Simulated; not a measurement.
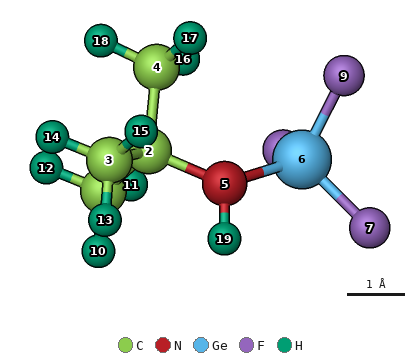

**Figure 1.** The input geometry (ball-and-stick view, seen at a tilt; atoms are numbered from 1 in the order of the input). Sticks mark near contacts. Bond lengths as drawn: C–C 1.52 to 1.53 Å, C–H 1.09 to 1.10 Å, C–N 1.47 Å, F–Ge 1.71 to 1.72 Å, Ge–N 1.78 Å and H–N 1.01 Å.

# C$_{4}$H$_{10}$F$_{3}$GeN: molecular dynamics (part 1 of 2)

C$_{4}$H$_{10}$F$_{3}$GeN, computed with UKS r2SCAN-rvv10/def2-SVP.

The geometry comes from this level: PBE0-D4/def2-TZVP. Figures and captions count atoms from 1; the log counts them from 0 in places.

**The input**
```yaml
crystal:
  periodic: [false, false, false]
  atoms:
    - {symbol: C, position_ang: [0.309150, -0.981896, -1.329911]}
    - {symbol: C, position_ang: [0.475717, -0.208378, -0.024401]}
    - {symbol: C, position_ang: [1.954688, 0.001206, 0.277834]}
    - {symbol: C, position_ang: [-0.186520, -0.963246, 1.119274]}
    - {symbol: N, position_ang: [-0.140967, 1.123884, -0.120626]}
    - {symbol: Ge, position_ang: [-1.879276, 1.433175, 0.103482]}
    - {symbol: F, position_ang: [-2.250381, 2.965270, -0.558198]}
    - {symbol: F, position_ang: [-2.964164, 0.308463, -0.607435]}
    - {symbol: F, position_ang: [-2.365410, 1.470829, 1.740795]}
    - {symbol: H, position_ang: [0.762644, -0.436447, -2.162019]}
    - {symbol: H, position_ang: [-0.748466, -1.134396, -1.557102]}
    - {symbol: H, position_ang: [0.791401, -1.960554, -1.268191]}
    - {symbol: H, position_ang: [2.437224, 0.571363, -0.521132]}
    - {symbol: H, position_ang: [2.469538, -0.958473, 0.359566]}
    - {symbol: H, position_ang: [2.080767, 0.548698, 1.213400]}
    - {symbol: H, position_ang: [-1.246839, -1.149871, 0.916481]}
    - {symbol: H, position_ang: [-0.102951, -0.408173, 2.055516]}
    - {symbol: H, position_ang: [0.287432, -1.937271, 1.250099]}
    - {symbol: H, position_ang: [0.274515, 1.711318, -0.830935]}
basis:
  gaussian: {orbitals: def2-SVP}
magnetization: {spin_polarized: true, initial_magnetization: 0}
hamiltonian: {xc: {name: r2SCAN}, dispersion: rvv10}
md: {timestep: 1 fs, n_steps: 50, ensemble: nvt_nose_hoover, temperature: 700, initial_velocities: maxwell_boltzmann, seed: 688}
```

Run on 4 CPU threads, shared host.

Launch command:
```bash
dft run in.yaml --threads 4 --pin off --events-out ev --progress --plain --max-ram 66560MiB --backend cuda --devices 0, --max-vram 37GiB
```

**Output**
```
Functional definition: r2SCAN+rVV10
  name "r2SCAN+rVV10"
  cite "Furness, Kaplan, Ning, Perdew & Sun, J. Phys. Chem. Lett. 11, 8208 (2020) doi:10.1021/acs.jpclett.0c02405"
  cite "Furness, Kaplan, Ning, Perdew & Sun, J. Phys. Chem. Lett. 11, 9248 (2020) doi:10.1021/acs.jpclett.0c03077"
  cite "Vydrov & Van Voorhis, J. Chem. Phys. 133, 244103 (2010) doi:10.1063/1.3521275"
  cite "Sabatini, Gorni & de Gironcoli, Phys. Rev. B 87, 041108(R) (2013) doi:10.1103/PhysRevB.87.041108"
  cite "Ning et al., Phys. Rev. B 106, 075422 (2022) doi:10.1103/PhysRevB.106.075422"
  parent "r2scan"
  parameter k0 = 0.174
  parameter k1 = 0.065
  parameter a1 = 4.9479
  exchange = r2scan_x(k0 = k0, k1 = k1, a1 = a1)
  correlation = r2scan_c + rvv10(11.95, 0.0093)
2179 factors; their error is unknown
mean field evaluation 1: about -70427.6979 eV, gradient 6.5e1 eV
mean field evaluation 2: about -70402.6491 eV, gradient 1.0e2 eV
mean field evaluation 4: about -70445.0376 eV, gradient 5.3e0 eV
mean field evaluation 8: about -70445.1600 eV, gradient 4.7e-1 eV
mean field evaluation 16: about -70445.0362 eV, gradient 2.1e-3 eV
mean field -70445.03617900 eV, -2588.8073302178 hartree, gradient 2.5e-5 eV, S^2 0.000000; 0 other end points of the search recorded, 0 dependent functions left out
the calculation of the forces begins
reference -70445.03619264 eV, -2588.8073307191 hartree; 50, 50 occupied and 144, 144 virtual orbitals, 2179 factors
md step     0: t =     0.00 fs  T =   700.0 K  F+E_penalty+E_count = -70445.03617900 eV  E_kin = 1.538194 eV  conserved = -70443.49798502 eV  (36 SCF iters)
these checks for a lower state are left out or cut short: starts, cluster_reference, orbital_swaps, neighbouring_geometries, increment
2179 factors; their error is unknown
mean field -70444.90185902 eV, -2588.8023940496 hartree, gradient 1.4e-5 eV, S^2 0.000000; 0 other end points of the search recorded, 0 dependent functions left out
the calculation of the forces begins
reference -70444.90187265 eV, -2588.8023945505 hartree; 50, 50 occupied and 144, 144 virtual orbitals, 2179 factors
md step     1: t =     1.00 fs  T =   643.1 K  F+E_penalty+E_count = -70444.90185902 eV  E_kin = 1.413165 eV  conserved = -70443.48869735 eV  (35 SCF iters)
[... from here on the SCF iterations and repeated set-up lines of each step are left out, up to the last step ...]
md step     2: t =     2.00 fs  T =   517.9 K  F+E_penalty+E_count = -70444.60977795 eV  E_kin = 1.138062 eV  conserved = -70443.47174426 eV  (34 SCF iters)
md step     3: t =     3.00 fs  T =   424.3 K  F+E_penalty+E_count = -70444.40222191 eV  E_kin = 0.932352 eV  conserved = -70443.46997090 eV  (34 SCF iters)
md step     4: t =     4.00 fs  T =   382.1 K  F+E_penalty+E_count = -70444.31689958 eV  E_kin = 0.839572 eV  conserved = -70443.47755888 eV  (34 SCF iters)
md step     5: t =     5.00 fs  T =   347.7 K  F+E_penalty+E_count = -70444.24456463 eV  E_kin = 0.763946 eV  conserved = -70443.48104130 eV  (34 SCF iters)
md step     6: t =     6.00 fs  T =   293.9 K  F+E_penalty+E_count = -70444.12416750 eV  E_kin = 0.645917 eV  conserved = -70443.47891150 eV  (34 SCF iters)
md step     7: t =     7.00 fs  T =   236.2 K  F+E_penalty+E_count = -70443.99004774 eV  E_kin = 0.519120 eV  conserved = -70443.47185332 eV  (35 SCF iters)
md step     8: t =     8.00 fs  T =   222.8 K  F+E_penalty+E_count = -70443.95393800 eV  E_kin = 0.489559 eV  conserved = -70443.46560031 eV  (36 SCF iters)
md step     9: t =     9.00 fs  T =   289.2 K  F+E_penalty+E_count = -70444.10476654 eV  E_kin = 0.635421 eV  conserved = -70443.47097536 eV  (36 SCF iters)
md step    10: t =    10.00 fs  T =   397.3 K  F+E_penalty+E_count = -70444.35710029 eV  E_kin = 0.873094 eV  conserved = -70443.48627196 eV  (35 SCF iters)
md step    11: t =    11.00 fs  T =   456.1 K  F+E_penalty+E_count = -70444.49130504 eV  E_kin = 1.002151 eV  conserved = -70443.49229107 eV  (35 SCF iters)
md step    12: t =    12.00 fs  T =   432.4 K  F+E_penalty+E_count = -70444.42629332 eV  E_kin = 0.950124 eV  conserved = -70443.48028398 eV  (35 SCF iters)
md step    13: t =    13.00 fs  T =   394.0 K  F+E_penalty+E_count = -70444.33112857 eV  E_kin = 0.865871 eV  conserved = -70443.47035177 eV  (35 SCF iters)
md step    14: t =    14.00 fs  T =   398.3 K  F+E_penalty+E_count = -70444.34605502 eV  E_kin = 0.875258 eV  conserved = -70443.47690773 eV  (35 SCF iters)
md step    15: t =    15.00 fs  T =   414.4 K  F+E_penalty+E_count = -70444.38706658 eV  E_kin = 0.910570 eV  conserved = -70443.48372778 eV  (35 SCF iters)
md step    16: t =    16.00 fs  T =   398.0 K  F+E_penalty+E_count = -70444.34843712 eV  E_kin = 0.874476 eV  conserved = -70443.48238791 eV  (34 SCF iters)
md step    17: t =    17.00 fs  T =   350.4 K  F+E_penalty+E_count = -70444.23893010 eV  E_kin = 0.769867 eV  conserved = -70443.47866335 eV  (35 SCF iters)
md step    18: t =    18.00 fs  T =   297.9 K  F+E_penalty+E_count = -70444.11823339 eV  E_kin = 0.654631 eV  conserved = -70443.47429113 eV  (35 SCF iters)
md step    19: t =    19.00 fs  T =   275.3 K  F+E_penalty+E_count = -70444.06252253 eV  E_kin = 0.604975 eV  conserved = -70443.46927360 eV  (36 SCF iters)
md step    20: t =    20.00 fs  T =   309.3 K  F+E_penalty+E_count = -70444.14028171 eV  E_kin = 0.679557 eV  conserved = -70443.47358879 eV  (37 SCF iters)
md step    21: t =    21.00 fs  T =   368.9 K  F+E_penalty+E_count = -70444.28264968 eV  E_kin = 0.810582 eV  conserved = -70443.48633619 eV  (35 SCF iters)
md step    22: t =    22.00 fs  T =   383.1 K  F+E_penalty+E_count = -70444.31375480 eV  E_kin = 0.841807 eV  conserved = -70443.48785540 eV  (35 SCF iters)
md step    23: t =    23.00 fs  T =   345.2 K  F+E_penalty+E_count = -70444.21651454 eV  E_kin = 0.758532 eV  conserved = -70443.47555358 eV  (35 SCF iters)
md step    24: t =    24.00 fs  T =   319.9 K  F+E_penalty+E_count = -70444.15647800 eV  E_kin = 0.702964 eV  conserved = -70443.47268148 eV  (36 SCF iters)
md step    25: t =    25.00 fs  T =   328.6 K  F+E_penalty+E_count = -70444.18042265 eV  E_kin = 0.722045 eV  conserved = -70443.47918087 eV  (35 SCF iters)
md step    26: t =    26.00 fs  T =   337.4 K  F+E_penalty+E_count = -70444.19933434 eV  E_kin = 0.741307 eV  conserved = -70443.48059294 eV  (35 SCF iters)
md step    27: t =    27.00 fs  T =   327.5 K  F+E_penalty+E_count = -70444.17551445 eV  E_kin = 0.719597 eV  conserved = -70443.48032088 eV  (35 SCF iters)
md step    28: t =    28.00 fs  T =   296.8 K  F+E_penalty+E_count = -70444.10597203 eV  E_kin = 0.652125 eV  conserved = -70443.48005280 eV  (35 SCF iters)
md step    29: t =    29.00 fs  T =   253.2 K  F+E_penalty+E_count = -70444.00333684 eV  E_kin = 0.556339 eV  conserved = -70443.47486454 eV  (35 SCF iters)
md step    30: t =    30.00 fs  T =   232.4 K  F+E_penalty+E_count = -70443.95016810 eV  E_kin = 0.510777 eV  conserved = -70443.46879537 eV  (35 SCF iters)
md step    31: t =    31.00 fs  T =   267.9 K  F+E_penalty+E_count = -70444.03119986 eV  E_kin = 0.588687 eV  conserved = -70443.47357909 eV  (35 SCF iters)
md step    32: t =    32.00 fs  T =   328.7 K  F+E_penalty+E_count = -70444.17515784 eV  E_kin = 0.722212 eV  conserved = -70443.48607821 eV  (35 SCF iters)
md step    33: t =    33.00 fs  T =   346.0 K  F+E_penalty+E_count = -70444.21121231 eV  E_kin = 0.760336 eV  conserved = -70443.48642916 eV  (35 SCF iters)
md step    34: t =    34.00 fs  T =   318.1 K  F+E_penalty+E_count = -70444.13589000 eV  E_kin = 0.698996 eV  conserved = -70443.47490754 eV  (35 SCF iters)
md step    35: t =    35.00 fs  T =   305.4 K  F+E_penalty+E_count = -70444.10358309 eV  E_kin = 0.671126 eV  conserved = -70443.47286065 eV  (35 SCF iters)
md step    36: t =    36.00 fs  T =   325.4 K  F+E_penalty+E_count = -70444.15056549 eV  E_kin = 0.715075 eV  conserved = -70443.47839458 eV  (35 SCF iters)
md step    37: t =    37.00 fs  T =   345.5 K  F+E_penalty+E_count = -70444.19485652 eV  E_kin = 0.759195 eV  conserved = -70443.48131006 eV  (35 SCF iters)
md step    38: t =    38.00 fs  T =   341.8 K  F+E_penalty+E_count = -70444.18244700 eV  E_kin = 0.751000 eV  conserved = -70443.47998743 eV  (35 SCF iters)
md step    39: t =    39.00 fs  T =   319.5 K  F+E_penalty+E_count = -70444.12720589 eV  E_kin = 0.702064 eV  conserved = -70443.47654501 eV  (35 SCF iters)
md step    40: t =    40.00 fs  T =   303.2 K  F+E_penalty+E_count = -70444.08452452 eV  E_kin = 0.666156 eV  conserved = -70443.47254507 eV  (35 SCF iters)
md step    41: t =    41.00 fs  T =   319.4 K  F+E_penalty+E_count = -70444.11724171 eV  E_kin = 0.701915 eV  conserved = -70443.47235900 eV  (34 SCF iters)
md step    42: t =    42.00 fs  T =   366.0 K  F+E_penalty+E_count = -70444.22437885 eV  E_kin = 0.804151 eV  conserved = -70443.48049026 eV  (37 SCF iters)
md step    43: t =    43.00 fs  T =   395.1 K  F+E_penalty+E_count = -70444.29116905 eV  E_kin = 0.868280 eV  conserved = -70443.48682203 eV  (34 SCF iters)
md step    44: t =    44.00 fs  T =   377.3 K  F+E_penalty+E_count = -70444.23949372 eV  E_kin = 0.829143 eV  conserved = -70443.47808843 eV  (34 SCF iters)
md step    45: t =    45.00 fs  T =   357.3 K  F+E_penalty+E_count = -70444.18550332 eV  E_kin = 0.785056 eV  conserved = -70443.47188173 eV  (34 SCF iters)
md step    46: t =    46.00 fs  T =   366.8 K  F+E_penalty+E_count = -70444.21020982 eV  E_kin = 0.806097 eV  conserved = -70443.47927166 eV  (34 SCF iters)
md step    47: t =    47.00 fs  T =   370.5 K  F+E_penalty+E_count = -70444.21674871 eV  E_kin = 0.814106 eV  conserved = -70443.48167338 eV  (35 SCF iters)
md step    48: t =    48.00 fs  T =   347.9 K  F+E_penalty+E_count = -70444.15847833 eV  E_kin = 0.764591 eV  conserved = -70443.47676722 eV  (35 SCF iters)
md step    49: t =    49.00 fs  T =   323.1 K  F+E_penalty+E_count = -70444.09632878 eV  E_kin = 0.710077 eV  conserved = -70443.47280155 eV  (35 SCF iters)
these checks for a lower state are left out or cut short: starts, cluster_reference, orbital_swaps, neighbouring_geometries, increment
2179 factors; their error is unknown
mean field evaluation 416: about -70444.0890 eV, gradient 1.4e-5 eV
mean field -70444.08900064 eV, -2588.7725220549 hartree, gradient 1.4e-5 eV, S^2 0.000000; 0 other end points of the search recorded, 0 dependent functions left out
the calculation of the forces begins
reference -70444.08901443 eV, -2588.7725225618 hartree; 50, 50 occupied and 144, 144 virtual orbitals, 2179 factors
2179 factors; their error is unknown
mean field -70444.08900064 eV, -2588.7725220549 hartree, gradient 2.0e-5 eV, S^2 0.000000; 1 other end points of the search recorded, 0 dependent functions left out
the calculation of the forces begins
reference -70444.08901443 eV, -2588.7725225618 hartree; 50, 50 occupied and 144, 144 virtual orbitals, 2179 factors
md step    50: t =    50.00 fs  T =   321.5 K  F+E_penalty+E_count = -70444.08900064 eV  E_kin = 0.706493 eV  conserved = -70443.47266011 eV  (38 SCF iters)
```

Cost: the run behind this (19 atoms in its input) took 1.9 min of wall time on one NVIDIA H100 GPU, with 4 threads of AMD EPYC 7R13. The machine and GPU were shared with other jobs. The program was a development build.
